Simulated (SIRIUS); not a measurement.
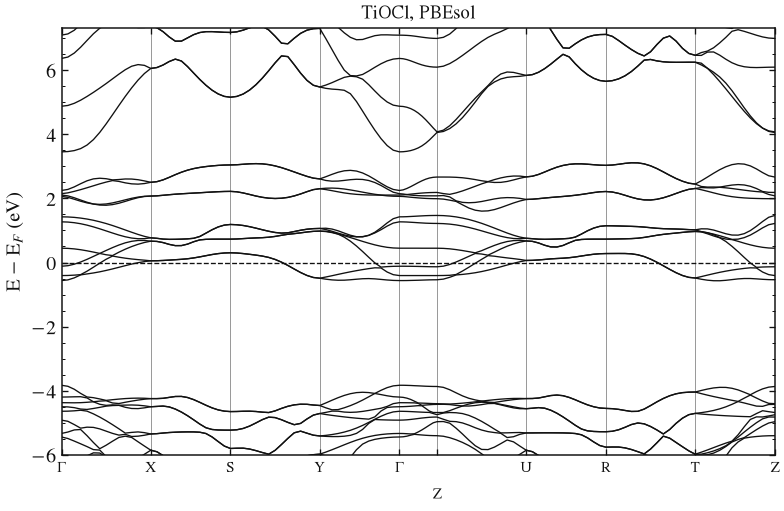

Band structure. Energies are counted from the Fermi level. The path runs straight from each named point to the next.

Which Bravais lattice do the labels of the path belong to?

A primitive orthorhombic lattice: the path Γ–X–S–Y–Γ–Z–U–R–T–Z runs through the special points of its Brillouin zone.

System: TiOCl, space group Pmmn (No. 59), 6 atoms in the cell.

```cif
data_structure
_symmetry_space_group_name_H-M 'Pmmn:1'
_symmetry_Int_Tables_number 59
_cell_length_a 3.3800
_cell_length_b 3.7900
_cell_length_c 8.0300
_cell_angle_alpha 90.000
_cell_angle_beta 90.000
_cell_angle_gamma 90.000
_cell_volume 102.87
loop_
_atom_site_label
_atom_site_type_symbol
_atom_site_symmetry_multiplicity
_atom_site_Wyckoff_symbol
_atom_site_fract_x
_atom_site_fract_y
_atom_site_fract_z
_atom_site_occupancy
Ti1 Ti 2 b 0.50000 0.00000 0.87800 1
Cl1 Cl 2 a 0.00000 0.00000 0.68000 1
O1 O 2 a 0.00000 0.00000 0.06500 1
```

SIRIUS 7.12.0; PBEsol, all-electron FP-LAPW, no spin polarisation, no spin-orbit coupling, 6×6×3 k mesh, Fermi-Dirac smearing of 0.05 eV.

Does this material conduct, going by its bands?

A metal: 3 bands cross the Fermi level along this path.

Which levels at Γ lie nearest to the Fermi level?

At Γ the nearest levels lie 0.12 eV below and 0.45 eV above the Fermi level.

The cell's inner coordinates are idealised or old. Semilocal functionals often make such compounds metallic where correlation or magnetic order opens a gap, which also shifts bond lengths. The k mesh is thin for a metal, so its Fermi level is uncertain. In reduced coordinates of the cell that was run, X is (0.5, 0, 0), S is (0.5, 0.5, 0), Y is (0, 0.5, 0), Z is (0, 0, 0.5), U is (0.5, 0, 0.5), R is (0.5, 0.5, 0.5) and T is (0, 0.5, 0.5).

The PBEsol band structure behind this (6 atoms in its input) took 15 min of wall time on 2 threads of Intel Xeon 6975P-C (Granite Rapids). The host was shared with other jobs.
